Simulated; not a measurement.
# Valence photoemission of SnBr₂: which shell makes which peak

SnBr₂ in the trigonal space group P3̄m1, a = 4.330 Å and c = 6.560 Å. Calculated with the LDA functional (a plane-wave cutoff of 420 eV and 6 × 6 × 4 k-points); the density of states was taken on 12 × 12 × 6 k-points. Each shell's density of states is weighted with its atomic cross section and its angular factor (unpolarised light, analyser at 90°) and broadened (Gaussian of 0.1 eV, Lorentzian of 0.2 eV growing by 0.05 eV per eV of depth).

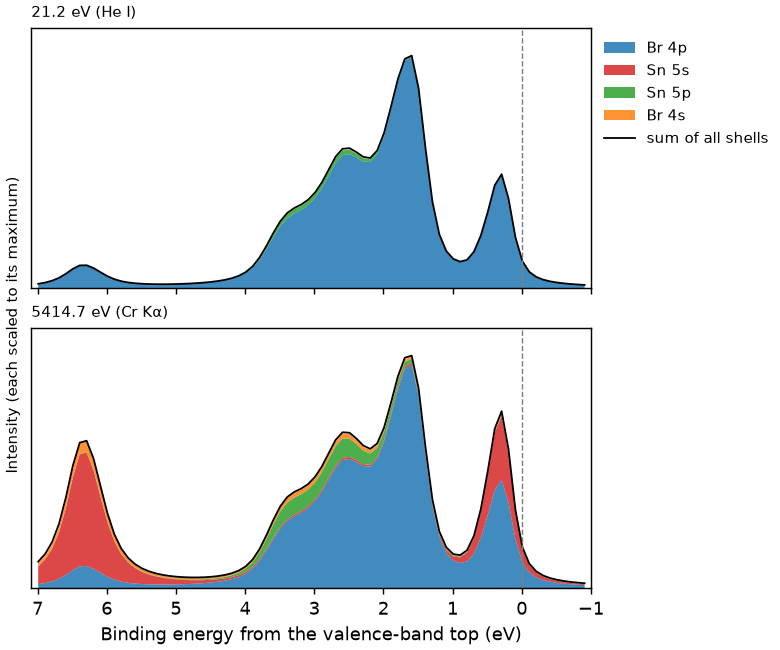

At 21.2 eV the plotted intensity is nearly all Br 4p (98 %). At 5414.7 eV the plotted intensity is mainly Br 4p (68 %) with Sn 5s (22 %). The share of Sn 5s grows the most on going to the higher photon energy. Between 21.2 and 5414.7 eV the cross section per electron falls by a factor of 98000 for Br 4p and of 170 for Sn 5s. Other strong lines lie outside the plot: Br 4s at 14.0 eV (with 5414.7 eV photons) and Sn 4d at 20.7 eV (with 5414.7 eV photons). Measured levels of such inner shells lie deeper. Spin–orbit coupling, left out here, splits the Sn 4d line.

Kohn–Sham levels stand in for ionisation energies here, which is an approximation. The run has no spin–orbit coupling, which matters for Br and Sn. The run says nothing on whether this crystal structure is the stable one.

Measured cost: 6.1 s on 4 threads of Intel Xeon Platinum 8375C at 2.90GHz (Ice Lake), shared host (SCF, fields at the nuclei and DOS, LDA, SnBr2, 3 atoms, k-mesh 6×6×4, cutoff 420 eV, dense mesh 12×12×6).
